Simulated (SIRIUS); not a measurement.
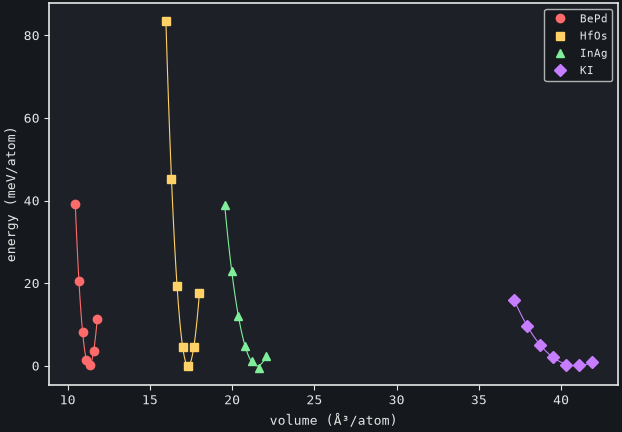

Plotted: energy against volume, with one curve for each compound, for BePd, HfOs, InAg and KI (all in space group Pm-3m (No. 221)).

Method: all-electron LAPW DFT, no spin polarisation; energies at scaled volumes of the given cell, shape and fractions fixed, counted from the fit's minimum, third-order Birch-Murnaghan fit (SIRIUS 7.12.0). Level: PBE.

occupations Fermi–Dirac; smearing width 0.05 eV; potentials all electron FP LAPW.

Settings that differ: BePd: k mesh 9×9×9; HfOs: k mesh 8×8×8; InAg: k mesh 8×8×8; KI: k mesh 6×6×6.

**Order the curves by fitted equilibrium volume, smallest first.**

BePd 11.303, HfOs 17.323, InAg 21.521, KI 40.929 Å³/atom.

**Order the curves by fitted bulk modulus, smallest first.**

KI 12.5, InAg 57.5, BePd 178.9, HfOs 221.6 GPa.

Time and hardware: 4 timed runs behind this (PBE equation of state; inputs of 2 atoms) took 4.1 to 14 min of wall time each, on one thread of various AMD EPYC and Arm Neoverse processors. The hosts were shared with other jobs.
